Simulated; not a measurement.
## Single-point calculation of MoS₂

The run: single-point calculation of MoS₂ (P-3m1, 3 atoms in the cell). Method and program: DFT, PBEsol, plane waves, PAW, no spin polarisation.

The structure derives from a Materials Project entry. Figures and captions count atoms from 1; the log counts them from 0 in places.

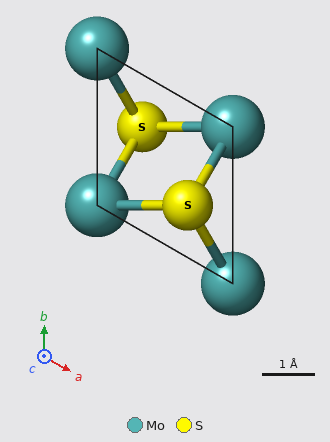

Fig. 1: The structure as given in the input (ball-and-stick view of the cell of the calculation, along the c axis). Near neighbours in the crystal (not all of them lie inside the picture): Mo has 6 S at 2.44 Å; S has 3 Mo at 2.44 Å.

Input
```yaml
crystal:
  lattice:
    - [3.0429577204, 0.0, 0.0]
    - [-1.5214788602, 2.6352786885, 0.0]
    - [0.0, 0.0, 6.5265062175]
  atoms:
    - { symbol: Mo, position: [0.0, 0.0, 0.5] }
    - { symbol: S, position: [0.3333333333, 0.6666666667, 0.2410625189] }
    - { symbol: S, position: [0.6666666667, 0.3333333333, 0.7589374811] }
basis:
  ecutwfc: 420
  xc_grid: 4
kpoints:
  mp_grid: { grid: [18, 18, 10] }
hamiltonian:
  xc: pbesol
scf:
  occupations: { method: gaussian, width: 0.15 }
  convergence: { dr2_threshold: 1.0e-11 }
  lower_state_search: standard
output:
  forces: true
  eigenvalues: true
  stress: true
```

Hardware: 1 thread of Arm Neoverse V1, 24 GiB of memory available, shared host.

Launched with:
```bash
dft run input.yaml --threads 1 --pin off --max-ram 2560MiB --backend cpu --events-out ev --progress --plain --runs-dir out
```

Output
```
Engine: dft, aarch64-unknown-linux-gnu
Pseudopotentials: kind: paw
Pseudopotential: Mo, paw, valence charge 14, recommended cutoff 420 eV (normal), Mo.paw
Pseudopotential: S, paw, valence charge 6, recommended cutoff 420 eV (normal), S.paw
Functional definition: PBEsol
  exchange = pbesol_x
  correlation = pbesol_c
Crystal: 3 atoms, lattice volume = 52.336 Å³
Basis set: ecut = 420 eV, 1005 PW (Γ), exchange–correlation on 96×96×180 points (64 copies of the dense FFT grid, shifted against one another)
Bands: 17, of which v1, the nominal top of the filled ones, is band 13 counted from 1 (12 counted from 0)
Symmetry: 12 space group operations
Space group: P-3m1 (ITA 164), of the structure as read, at distance tolerance 3.7e-5 Å
k-points: 330 of 3240
Non-local potential: Mo, projectors of the file, l = 0: 3, l = 1: 2, l = 2: 2, l = 3: 1
Non-local potential: S, projectors of the file, l = 0: 2, l = 1: 2, l = 2: 2
PAW form: soft (Blöchl's): semilocal exchange-correlation on the pseudo side does not see the compensation charge
PAW frozen core: Mo, regenerated for the run's functional, and the local potential with it (the file was generated under x = pbe(κ = 0.804, μ = 0.2195149727645171), c = pbe(β = 0.06672455060314922))
PAW frozen core: S, regenerated for the run's functional, and the local potential with it (the file was generated under x = pbe(κ = 0.804, μ = 0.2195149727645171), c = pbe(β = 0.06672455060314922))
PAW one-centre angular grid: Mo, 590 points (default); XC on 64 Gauss nodes
PAW one-centre angular grid: S, 110 points (default); XC on 64 Gauss nodes
Initial density: superposition of atomic densities (neutral atoms: chi_scale 0, normalization atom), corrected by the library's trained network
Initial wavefunctions: pseudopotential atomic-orbital guess
Functional: x = pbesol(κ = 0.804, μ = 0.12345679012345678), c = pbesol(β = 0.046)
SCF iter   1: F=—  HF=-6669.246928 eV  |F-HF|=—  |Δ(HF+E_count)|=         —  Δρ=6.06e-3  dr2=1.44e-2  ethr=1.77e-3  ⟨swp⟩=5.1  Hψ=29842  notcnv=0
preconditioner: auto → LDOS  [metal: Δε(μ)=0.041 eV  Ē_g=7.990 eV  σ=0.150 eV  W_gap=0.15  n_scr=10 (ndim 8)  ℏωp=21.8 eV  f_vac=0.011  D(μ)=0.81/eV (n_scr^D=2)  β→1.0]
SCF iter   2: F=—  HF=-6669.246109 eV  |F-HF|=—  |Δ(HF+E_count)|=   8.19e-4  Δρ=2.41e-3  dr2=4.34e-3  ethr=5.53e-5  ⟨swp⟩=2.1  Hψ=11156  notcnv=0
SCF iter   3: F=—  HF=-6669.245208 eV  |F-HF|=—  |Δ(HF+E_count)|=   9.02e-4  Δρ=7.65e-4  dr2=5.40e-4  ethr=1.67e-5  ⟨swp⟩=2.7  Hψ=9568  notcnv=0
SCF iter   4: F=—  HF=-6669.245130 eV  |F-HF|=—  |Δ(HF+E_count)|=   7.76e-5  Δρ=1.07e-4  dr2=5.12e-6  ethr=2.08e-6  ⟨swp⟩=2.7  Hψ=8470  notcnv=0
SCF iter   5: F=—  HF=-6669.245127 eV  |F-HF|=—  |Δ(HF+E_count)|=   3.54e-6  Δρ=2.51e-5  dr2=7.68e-7  ethr=1.97e-8  ⟨swp⟩=2.5  Hψ=10080  notcnv=0
SCF iter   6: F=—  HF=-6669.245127 eV  |F-HF|=—  |Δ(HF+E_count)|=   1.21e-7  Δρ=8.43e-6  dr2=2.52e-8  ethr=2.95e-9  ⟨swp⟩=2.0  Hψ=7924  notcnv=0
SCF iter   7: F=—  HF=-6669.245127 eV  |F-HF|=—  |Δ(HF+E_count)|=   2.00e-8  Δρ=1.99e-6  dr2=1.01e-9  ethr=9.69e-11  ⟨swp⟩=2.0  Hψ=8328  notcnv=0
SCF iter   8: F=—  HF=-6669.245127 eV  |F-HF|=—  |Δ(HF+E_count)|=   1.52e-9  Δρ=2.36e-7  dr2=1.73e-11  ethr=3.89e-12  ⟨swp⟩=2.0  Hψ=8618  notcnv=0
SCF iter   9: F=-6669.245127 eV  HF=-6669.245127 eV  |F-HF|=9.09e-13  |Δ(HF+E_count)|=  1.82e-11  Δρ=2.79e-8  dr2=2.57e-13  ethr=1.00e-12  ⟨swp⟩=6.0  Hψ=25278  notcnv=0
SCF 1 converged in 9 iterations: F = -6669.245127 eV  dr2 = 2.57e-13
  greatest PAW one-centre occupation: 0.999 electrons in one spin orbital (limit 2), on the Mo atom at site 0 (counted from 0), in its partial waves of l = 0
```

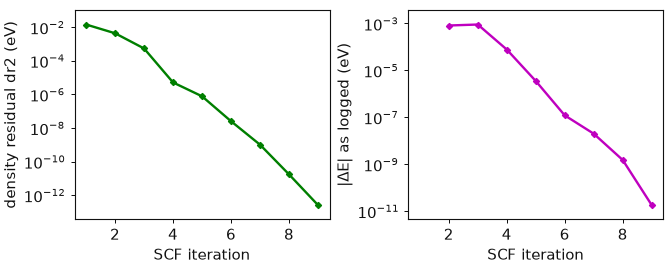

Fig. 2: Convergence of the self-consistent field: density residual dr2 and size of the energy change against the SCF iteration. The residual falls at every step.

```
SCF converged after 9 iterations
Free energy (F): -6669.245127 eV
Harris-Foulkes:  -6669.245127 eV  (|F-HF|=9.09e-13)
Internal energy: -6669.236012 eV  (E = F + TS)
E sigma→0 (E₀):  -6669.240569 eV
Entropy (-TS):   -0.009115 eV (-3.038 meV/atom)
Fermi energy:    11.303317 eV
--- Per-component energies (eV) ---
  E_band       = -146.546637
  E_kinetic    = 655.331900
  E_local      = -2034.262419  (includes V_loc(G=0)·N_el)
  E_nonlocal   = 201.814210
  E_hartree    = 794.617875
  E_xc         = -375.174166
  E_vxc        = -403.934280  (∫ρ·V_xc dr)
  E_paw        = -4311.872184  (= ΣΔE_a)
  E_vpaw       = -154.731835  (= ΣTr[D̂ρ^β])
  E_aug_tail   = 0.000043  (compensation charges beyond the density's cutoff)
  E_ewald      = -1600.024470
  E_core_change = 0.333198  (= ΣΔE_core)
  E_smearing   = -0.009115  (= −TS)
  E_closure    = 0.000000  (closes the sum)
  Σ components = -6669.245127   (vs F -6669.245127, Δ=0.00e0)
--- Forces (eV/Å), atoms counted from 1 ---
  atom   1  Mo     0.00000000     0.00000000     0.00000000
  atom   2  S      0.00000000    -0.00000000     0.88767033
  atom   3  S      0.00000000     0.00000000    -0.88767033
  max |Σ_I F_I| component: 2.22e-16 eV/Å
--- Stress (GPa, compression-positive) ---
        2.026766      -0.000000       0.000000
        0.000000       2.026766       0.000000
        0.000000       0.000000      -8.680424
  P = ⅓ Tr σ = -1.5423 GPa (-15.423 kbar)
--- Band table (eV; the first three rows and the last of 330) ---
  k-point 0: bands = ["-50.1843", "-24.3621", "-24.0500", "-24.0500", "-3.8871", "-2.5907", "4.2608", "8.2036", "8.2036", "9.0196", "9.1972", "10.7959", "10.7959", "11.8842", "11.8842", "14.5773", "14.5773"]
  k-point 1: bands = ["-50.1843", "-24.3621", "-24.0500", "-24.0500", "-3.8694", "-2.6198", "4.3236", "8.2045", "8.2045", "8.5999", "9.5620", "10.7954", "10.7954", "11.8767", "11.8767", "14.5914", "14.5914"]
  k-point 2: bands = ["-50.1843", "-24.3621", "-24.0500", "-24.0500", "-3.8194", "-2.6993", "4.5005", "8.0804", "8.2066", "8.2066", "9.9245", "10.7943", "10.7943", "11.8574", "11.8574", "14.6282", "14.6282"]
  k-point 329: bands = ["-50.1103", "-24.4380", "-24.4380", "-24.2360", "-1.1515", "-1.1515", "5.6215", "5.6215", "5.7875", "7.0986", "7.4221", "7.4221", "11.3668", "11.3668", "12.9158", "15.1498", "15.1498"]
```

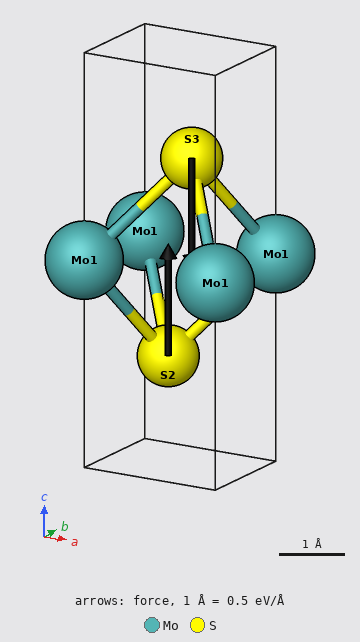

Fig. 3: Forces on the atoms as black arrows (ball-and-stick view of the cell of the calculation, seen slightly off an axis; atoms are numbered from 1 in the order of the input). The largest act on S2, S3 (0.89 eV/Å). The geometry is not a stationary point of this energy.

Results in brief

- outcome: converged
- space group (tolerance 0.01 Å): P-3m1 (164)
- electrons treated: 26
- free energy: −6669.2451 eV
- Fermi energy: 11.303 eV
- gap on the k-point mesh: none (metallic)
- pressure: −1.54 GPa
- largest force (length of the vector): 0.888 eV/Å
- wall time: 18 s
- peak memory: 0.56 GiB

Remarks

Settings chosen away from the usual ones: basis.xc_grid set to 4; scf.convergence.dr2_threshold set to 1e-11; scf.lower_state_search set to standard.
